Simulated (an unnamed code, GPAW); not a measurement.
**Accuracy in the optics of BiS (model structure)**

Aim: to see which settings the spectrum of BiS (model structure) depends on. The structure is a model built here, which may or may not match a known phase. The cell is first relaxed with the unnamed code.

Program: GPAW 26.7.0. Level of theory: DFT, PBE, plane-wave PAW (GPAW data sets), scalar-relativistic, RPA, optical limit. Results are calculated unless marked as measured.

### Step 1. The starting structure

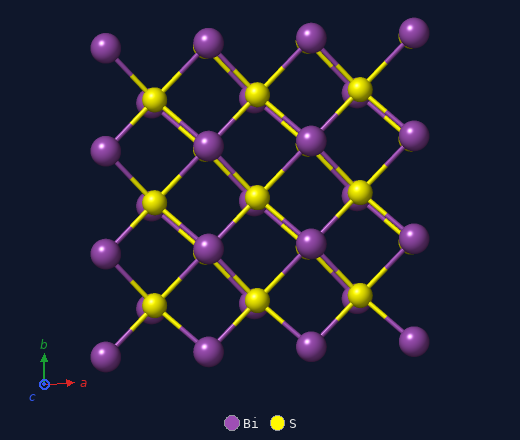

Start, viewed from above; bismuth purple, sulfur yellow. 3×3×1 cells are drawn. Some periodic images of atoms are drawn too.

The cell holds 4 atoms: 2 Bi and 2 S. Cell: a = 4.041 Å, b = 4.041 Å, c = 30.243 Å, α = 90.0°, β = 90.0°, γ = 87.2°. All Se replaced by S in a single layer of BiSe. Vacuum lies along c. The height across the vacuum is the one that the program set for its solve, not the one typed.

### Step 2. Relaxation

The structure was built or cut out here, so it is relaxed before any spectrum is computed.

This step: DFT, PBE, plane-wave PAW, default files, scalar-relativistic, relaxation (unnamed code).

The input, input.yaml:

```yaml
crystal:
  lattice:
    - [4.04101305, 0.0, 0.0]
    - [0.20037739, 4.03604204, 0.0]
    - [0.0, 0.0, 19.3923721]
  atoms:
    - { symbol: Bi, position: [0.0, 0.0, 0.58306069] }
    - { symbol: Bi, position: [0.44455791, 0.44455791, 0.41693931] }
    - { symbol: S, position: [0.96915538, 0.96915538, 0.44557899] }
    - { symbol: S, position: [0.47540253, 0.47540253, 0.55442101] }
  periodic: [true, true, false]
kpoints:
  mp_grid: { grid: [6, 6, 1] }
scf:
  occupations: { method: fermi_dirac, width: 0.05 }
hamiltonian:
  xc: pbe
output:
  forces: true
  stress: true
relax:
  f_tol: 0.02
  max_steps: 50
  cell: {}
```

Started as:

```sh
> dft run input.yaml --threads 1 --pin off --max-ram 4096MiB --backend cpu --events-out ev --progress --plain --runs-dir out
```

Numbers of over 12 decimals in the logs are rounded to 6 here.

Log:

```text
[...]
cell:  # Å, volume = 489.9888 Å³
    - [4.024555, -0.076240, 0]
    - [0.123416, 4.023384, 0]
    - [0, 0, 30.242975]
  atoms:
    - { symbol: Bi, position: [-0.012750, -0.012750, 0.376442] }
    - { symbol: Bi, position: [0.457308, 0.457308, 0.264777] }
    - { symbol: S, position: [0.991080, 0.991080, 0.279437] }
    - { symbol: S, position: [0.453478, 0.453478, 0.361783] }
[key lines of the parts left out:]
SCF converged after 6 iterations
Free energy (F): -26597.303075 eV
Fermi energy:    -4.017447 eV
P = ½ c Tr σ = -0.0025 N/m
```

Run time: 67 s. Hardware: 1 thread of Arm Neoverse V2, shared host; peak memory 0.62 GiB.

With the open boundary the program solves in a cell lengthened to 30.2 Å along the normal; volumes below are of that cell.

Relaxation path:

```
step  energy less that of the first step (eV)  largest force component (eV/Å)  volume (Å³)
   1                                   0.0000                          0.7321       493.25
   2                                  -0.1630                          0.1239       504.02
   3                                  -0.1927                          0.0864       495.43
   4                                  -0.2045                          0.0444       485.34
   5                                  -0.2059                          0.0183       488.08
   6                                  -0.2077                          0.0127       488.55
   7                                  -0.2081                          0.0074       489.99
  8*                                  -0.2079                          0.0073       489.99
```

Relaxation steps marked * repeat the geometry before them on a plane-wave basis chosen anew for their cell, so energy and pressure can jump there.

Forces are held to the 4 operations that the run works with; a distortion that breaks them can't arise in this run.

```
cell as run  before  after  change
      a (Å)   4.041  4.025  -0.4 %
      b (Å)   4.041  4.025  -0.4 %
      γ (°)   87.16  89.33  +2.5 %
```

The atoms that moved most (Å, along periodic axes as changes of fractional coordinates times the final cell, across vacuum about the mean position):

```
atom      dx      dy      dz  length
  S3   0.091   0.087  -0.190   0.228
  S4  -0.091  -0.087   0.190   0.228
 Bi1  -0.053  -0.050   0.078   0.107
 Bi2   0.053   0.050  -0.078   0.107
```

The relaxed structure:

```cif
data_structure
_symmetry_space_group_name_H-M 'P 1'
_symmetry_Int_Tables_number 1
_cell_length_a 4.0253
_cell_length_b 4.0253
_cell_length_c 30.2430
_cell_angle_alpha 90.000
_cell_angle_beta 90.000
_cell_angle_gamma 89.328
_cell_volume 489.99
loop_
_atom_site_label
_atom_site_type_symbol
_atom_site_fract_x
_atom_site_fract_y
_atom_site_fract_z
_atom_site_occupancy
Bi1 Bi 0.98725 0.98725 0.37644 1
Bi2 Bi 0.45731 0.45731 0.26478 1
S3 S 0.99108 0.99108 0.27944 1
S4 S 0.45348 0.45348 0.36178 1
```

The relaxation ends with a largest force component of 0.0073 eV/Å.

### Step 3. Ground state

The self-consistent density comes first; it also tells whether there is a gap, which decides the occupations and the need for a Drude term.

This step: DFT, PBE, plane-wave PAW (GPAW data sets), scalar-relativistic, ground state (GPAW 26.7.0).

The cell differs from the one that the last finished run ended in (c 30.243 → 19.392 Å).

The input, gs.py:

```python
from ase import Atoms
from ase.dft.bandgap import bandgap
from gpaw import GPAW, PW, FermiDirac

atoms = Atoms(['Bi', 'Bi', 'S', 'S'],
              cell=[[4.02455485, -0.07623950, 0.00000000],
                    [0.12341558, 4.02338450, 0.00000000],
                    [0.00000000, 0.00000000, 19.39237210]],
              scaled_positions=[[0.98725036, 0.98725036, 0.58707173],
                                [0.45730755, 0.45730755, 0.41292827],
                                [0.99108000, 0.99108000, 0.43578950],
                                [0.45347791, 0.45347791, 0.56421050]],
              pbc=[True, True, False])
atoms.calc = GPAW(mode=PW(400), xc='PBE', kpts={'size': (6, 6, 1), 'gamma': True},
                  occupations=FermiDirac(0.05), maxiter=150, txt='gs.txt')
print('energy (eV)', atoms.get_potential_energy())
print('Fermi level (eV)', atoms.calc.get_fermi_level())
print('valence electrons', atoms.calc.get_number_of_electrons())
print('gap (eV)', bandgap(atoms.calc, output=None)[0])
print('direct gap (eV)', bandgap(atoms.calc, direct=True, output=None)[0])
atoms.calc.write('gs.gpw')
```

Started as:

```sh
> OMP_NUM_THREADS=1 python gs.py
```

Log:

```text
__  _  _
 | _ |_)|_||  |
 |__||  | ||/\| - 26.7.0

Versions:
  Python: 3.12.14
  ASE:    3.29.0
  Numpy:  2.5.5
  Scipy:  1.18.1
  Libxc:  7.0.0

Input parameters:
  mode=PW(ecut=400.0),
  kpts=MonkhorstPack(size=(6, 6, 1), gamma=True),
  maxiter=150,
  occupations=Occupations(name='fermi-dirac', width=0.05, fixmagmom=False),
  xc=XC(name='PBE')

Diagonalizing LCAO Hamiltonian
Converting LCAO to pw mode

[...]
|          0 |       -24.096 |     2.000 |
|        ... |               |           |
|         13 |        -9.001 |     2.000 |
|         14 |        -5.429 |     2.000 |
[...]
|         24 |         3.049 |     0.000 |
|         25 |         3.318 |     0.000 |

No gap
No difference between direct/indirect transitions
vacuum-level: 3.669  # V

--- standard output ---
energy (eV) -17.500888
Fermi level (eV) -0.358250
valence electrons 42.0
gap (eV) 0.0
direct gap (eV) 0.0
[key lines of the parts left out:]
Converged in 11 steps
Free energy:     -17.505849
dipole moment: (27.775309, 26.430558, 0.000008)  # |e|*Ang
```

This step gave:

| Item | Value |
| --- | --- |
| energy | -17.50 eV |
| Fermi energy | -0.3582 eV |
| electrons | 42 |

There are states at the Fermi level within the smearing, so the occupations stay smeared and the carriers get a Drude term.

### Step 4. Bands for the response

The response needs many more empty bands than the density does.

This step: DFT, PBE, plane-wave PAW (GPAW data sets), scalar-relativistic, bands at fixed density (GPAW 26.7.0).

The input, nscf.py:

```python
from ase.dft.bandgap import bandgap
from gpaw import GPAW, FermiDirac

calc = GPAW('gs.gpw').fixed_density(kpts={'size': (17, 17, 1), 'gamma': True}, nbands=47, convergence={'bands': 41},
                                    occupations=FermiDirac(0.05), txt='nscf.txt')
print('gap (eV)', bandgap(calc, output=None)[0])
print('direct gap (eV)', bandgap(calc, direct=True, output=None)[0])
calc.write('full.gpw', mode='all')
```

Started as:

```sh
> OMP_NUM_THREADS=1 python nscf.py
```

Log:

```text
Diagonalizing LCAO Hamiltonian
Converting LCAO to pw mode
convergence criteria:
- Maximum integral of absolute [eigenst]ate change: 4e-08 eV^2 / valence electron
maximum number of iterations: 150

SCF iterations
|iter     |      energy | eigst |  dens |
|iter:   1||             | +2.80 |       |
|iter:   2||             | +1.38 |       |
|iter:   3||             | +0.39 |       |
[...]
|iter:  12||             | -6.63 |       |
|iter:  13||             | -7.21 |       |
|iter:  14||             | -7.60c|       |
SCF steps: 14
  __  _  _
 | _ |_)|_||  |
 |__||  | ||/\| - 26.7.0

Versions:
  Python: 3.12.14
  ASE:    3.29.0
  Numpy:  2.5.5
  Scipy:  1.18.1
  Libxc:  7.0.0

Input parameters:
  mode=PW(ecut=400.0),
  convergence={'bands': 41},
  gpts=array([20, 20, 90]),
  kpts=MonkhorstPack(size=(17, 17, 1), gamma=True),
  maxiter=150,
  nbands=47,
  occupations=Occupations(name='fermi-dirac', width=0.05, fixmagmom=False),
  parallel={},
  xc=XC(name='PBE')

--- standard output ---
gap (eV) 0.0
direct gap (eV) 0.0
```

### Step 5. Dielectric function, RPA

Local fields let the induced charge screen the field inside the cell, which as a rule lowers ε, most along directions where the density is uneven.

This step: DFT, PBE, plane-wave PAW (GPAW data sets), scalar-relativistic, RPA, optical limit (GPAW 26.7.0).

The input, df.py:

```python
from gpaw.response.df import DielectricFunction

df = DielectricFunction('full.gpw', frequencies={'type': 'nonlinear', 'domega0': 0.03, 'omega2': 8},
                        ecut=50,
                        eta=0.2,
                        nbands=41,
                        truncation='2D',
                        rate=0.03,
                        txt='df.txt')
for direction in ['x', 'y', 'z']:
    df.get_polarizability(xc='RPA', direction=direction, filename=f'df_{direction}.csv')
```

Started as:

```sh
> OMP_NUM_THREADS=1 python df.py
```

Log:

```text
Using integrator: PointIntegrator
NonLinearFrequencyDescriptor(from 0.000 to 33.871 eV, 411 points)
Nonperiodic BCs:  [False False  True]
Using integrator: PointIntegrator
NonLinearFrequencyDescriptor(from 0.000 to 33.871 eV, 411 points)
Nonperiodic BCs:  [False False  True]
Using integrator: PointIntegrator

Calculating chi0 body with:
    Ground state adapter containing:
    Number of spins: 1
    Number of kpoints: 289
    Number of irreducible kpoints: 145
    Number of completely occupied states: 20
    Number of partially occupied states: 24

[...]
Integral kind: spectral function wings

Calculating drude chi0 with:
    Number of frequency points:411
    Plasma frequency decay rate: 0.03 eV

    Ground state adapter containing:
    Number of spins: 1
    Number of kpoints: 289
    Number of irreducible kpoints: 145
    Number of completely occupied states: 20
    Number of partially occupied states: 24

Symmetries of q_c:
    Direct symmetries (Uq -> q): 1
    Indirect symmetries (TUq -> q): 1
In total 2 allowed symmetries.

145 groups of equivalent kpoints. 49.826990% reduction.

Integral kind: intraband
Plasma frequency:
[[2.43+0.j   0.  +0.26j 0.  +0.03j]
 [0.  +0.26j 2.43-0.j   0.  +0.03j]
 [0.  +0.03j 0.  +0.03j 0.  -0.j  ]]
```

Numbers from this step:

- strongest absorbance peak: 3.078 eV
- peak absorbance: 16.03 %

The absorbance of the free sheet, E ∥ x or y by photon energy; read off at these points:

```
photon energy (eV)  absorbance of the free sheet, E ∥ x or y (%)
             0.500                                          7.53
             0.750                                          9.68
             1.000                                          11.3
             1.250                                          9.42
             1.500                                          7.81
             1.750                                          6.23
             2.000                                          5.78
             2.250                                          8.10
             2.500                                          11.8
             2.750                                          13.9
             3.000                                          15.8
             3.098                                          16.0
             3.250                                          15.4
             3.500                                          13.9
             3.750                                          12.4
             4.000                                          11.0
             4.250                                          9.87
             4.500                                          8.61
             4.750                                          7.44
             5.000                                          7.46
             5.250                                          7.35
             5.500                                          6.81
             5.750                                          7.43
             6.000                                          8.25
             6.250                                          7.53
             6.500                                          6.81
             6.750                                          6.35
             7.000                                          5.79
```

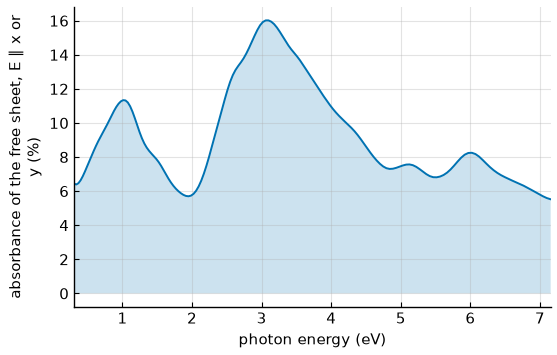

Absorbance of the free sheet, E ∥ x or y against photon energy.

### Step 6. Local-field cutoff, 100 eV

Local fields come from the short-wavelength part of the response; the cutoff sets how many plane waves describe it.

The input, df.py:

```python
from gpaw.response.df import DielectricFunction

df = DielectricFunction('full.gpw', frequencies={'type': 'nonlinear', 'domega0': 0.03, 'omega2': 8},
                        ecut=100,
                        eta=0.2,
                        nbands=41,
                        truncation='2D',
                        rate=0.03,
                        txt='df.txt')
for direction in ['z']:
    df.get_polarizability(xc='RPA', direction=direction, filename=f'df_{direction}.csv')
```

Started as:

```sh
> OMP_NUM_THREADS=1 python df.py
```

Log:

```text
Using integrator: PointIntegrator
NonLinearFrequencyDescriptor(from 0.000 to 33.871 eV, 411 points)
Nonperiodic BCs:  [False False  True]
Using integrator: PointIntegrator
NonLinearFrequencyDescriptor(from 0.000 to 33.871 eV, 411 points)
Nonperiodic BCs:  [False False  True]
Using integrator: PointIntegrator

Calculating chi0 body with:
    Ground state adapter containing:
    Number of spins: 1
    Number of kpoints: 289
    Number of irreducible kpoints: 145
    Number of completely occupied states: 20
    Number of partially occupied states: 24

[...]
Integral kind: spectral function wings

Calculating drude chi0 with:
    Number of frequency points:411
    Plasma frequency decay rate: 0.03 eV

    Ground state adapter containing:
    Number of spins: 1
    Number of kpoints: 289
    Number of irreducible kpoints: 145
    Number of completely occupied states: 20
    Number of partially occupied states: 24

Symmetries of q_c:
    Direct symmetries (Uq -> q): 1
    Indirect symmetries (TUq -> q): 1
In total 2 allowed symmetries.

145 groups of equivalent kpoints. 49.826990% reduction.

Integral kind: intraband
Plasma frequency:
[[2.43+0.j   0.  +0.26j 0.  +0.03j]
 [0.  +0.26j 2.43-0.j   0.  +0.03j]
 [0.  +0.03j 0.  +0.03j 0.  -0.j  ]]
```

The Im polarisability per area has structure finer than the step of the table below, so its rows give means over 0.5 eV, whole bins alone (the curve runs from 0.305 to 7.15 eV). Peaks (eV: height): base run 3.10: 0.122; local-field cutoff, 100 eV 3.10: 0.123.

The runs together. The Im polarisability per area by photon energy; means over each step:

```
photon energy (eV)  base run (Å)  local-field cutoff, 100 eV (Å)
               1.0       0.00581                         0.00573
               1.5        0.0113                          0.0111
               2.0        0.0233                          0.0228
               2.5        0.0515                          0.0502
               3.0         0.110                           0.110
               3.5        0.0751                          0.0796
               4.0        0.0558                          0.0579
               4.5         0.120                           0.121
               5.0         0.161                           0.162
               5.5         0.161                           0.163
               6.0         0.182                           0.183
               6.5         0.203                           0.198
```

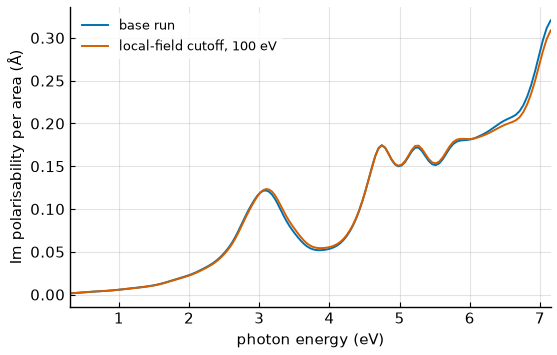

Im polarisability per area against photon energy.

### Step 7. Carrier damping, 0.01 eV

The Drude term's damping is changed.

The input, df.py:

```python
from gpaw.response.df import DielectricFunction

df = DielectricFunction('full.gpw', frequencies={'type': 'nonlinear', 'domega0': 0.03, 'omega2': 8},
                        ecut=50,
                        eta=0.2,
                        nbands=41,
                        truncation='2D',
                        rate=0.01,
                        txt='df.txt')
for direction in ['x']:
    df.get_polarizability(xc='RPA', direction=direction, filename=f'df_{direction}.csv')
```

Started as:

```sh
> OMP_NUM_THREADS=1 python df.py
```

Log:

```text
Using integrator: PointIntegrator
NonLinearFrequencyDescriptor(from 0.000 to 33.871 eV, 411 points)
Nonperiodic BCs:  [False False  True]
Using integrator: PointIntegrator
NonLinearFrequencyDescriptor(from 0.000 to 33.871 eV, 411 points)
Nonperiodic BCs:  [False False  True]
Using integrator: PointIntegrator

Calculating chi0 body with:
    Ground state adapter containing:
    Number of spins: 1
    Number of kpoints: 289
    Number of irreducible kpoints: 145
    Number of completely occupied states: 20
    Number of partially occupied states: 24

[...]
Integral kind: spectral function wings

Calculating drude chi0 with:
    Number of frequency points:411
    Plasma frequency decay rate: 0.01 eV

    Ground state adapter containing:
    Number of spins: 1
    Number of kpoints: 289
    Number of irreducible kpoints: 145
    Number of completely occupied states: 20
    Number of partially occupied states: 24

Symmetries of q_c:
    Direct symmetries (Uq -> q): 1
    Indirect symmetries (TUq -> q): 1
In total 2 allowed symmetries.

145 groups of equivalent kpoints. 49.826990% reduction.

Integral kind: intraband
Plasma frequency:
[[2.43+0.j   0.  +0.26j 0.  +0.03j]
 [0.  +0.26j 2.43-0.j   0.  +0.03j]
 [0.  +0.03j 0.  +0.03j 0.  -0.j  ]]
```

This step gave:

- strongest absorbance peak: 3.079 eV
- peak absorbance: 16.01 %

The runs together. The absorbance of the free sheet by photon energy; read off at these points:

```
photon energy (eV)  base run (%)  carrier damping, 0.01 eV (%)
             0.500          7.53                          6.74
             0.750          9.68                          9.34
             1.000          11.3                          11.1
             1.250          9.42                          9.30
             1.500          7.81                          7.73
             1.750          6.23                          6.16
             2.000          5.78                          5.73
             2.250          8.10                          8.06
             2.500          11.8                          11.8
             2.750          13.9                          13.8
             3.000          15.8                          15.8
             3.098          16.0                          16.0
             3.250          15.4                          15.4
             3.500          13.9                          13.9
             3.750          12.4                          12.4
             4.000          11.0                          10.9
             4.250          9.87                          9.86
             4.500          8.61                          8.60
             4.750          7.44                          7.43
             5.000          7.46                          7.46
             5.250          7.35                          7.34
             5.500          6.81                          6.81
             5.750          7.43                          7.42
             6.000          8.25                          8.24
             6.250          7.53                          7.53
             6.500          6.81                          6.81
             6.750          6.35                          6.34
             7.000          5.79                          5.79
```

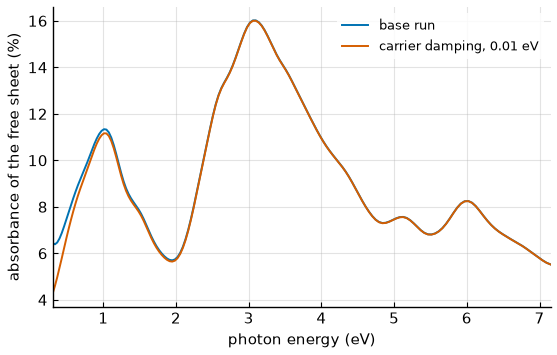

Absorbance of the free sheet, plotted against photon energy.

The strongest peak stays at 3.08 eV.

(Part 1 of 2 ends here.)

[Machine, clock and banner lines and Python warnings are left out of the logs.]

[Logs are printed without paths, hosts, clocks, repeated set-up lines and the standing remarks that a program may print on its own settings, such as how far it seeks lower states.]

[Hosts, paths, dates, database ids (printed as entryN), source tags and the programs' standing remarks are cut or masked in the printed files.]
